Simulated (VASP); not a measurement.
# Neighbours in FeCO₃, shell by shell

Siderite (FeCO₃) in the trigonal space group R3̄c, with a = 4.636 Å and c = 14.436 Å. The picture shows the structure after relaxing cell and atoms with LDA in VASP.

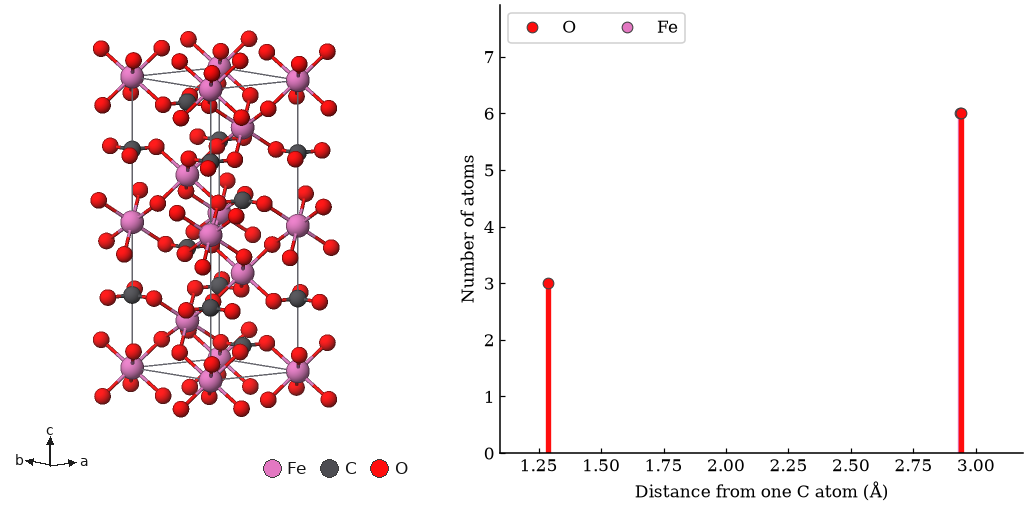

Counting outward from one C, the atoms come in shells: 3 O at 1.29 Å, 6 Fe at 2.93 Å and 6 O at 2.94 Å. These are the distances at which a pair distribution function of the crystal peaks.

```
distance (Å)  element  atoms
       1.289        O      3
       2.935       Fe      6
       2.939        O      6
```

The relaxed cell's volume is 8.2 % smaller than the measured one.

Run time: 20 min on 8 MPI ranks of AMD EPYC 7571, shared host (VASP, cell relaxation, LDA, spin-polarised, FeCO3, 10 atoms, k-mesh 6×6×6, cutoff 560 eV).
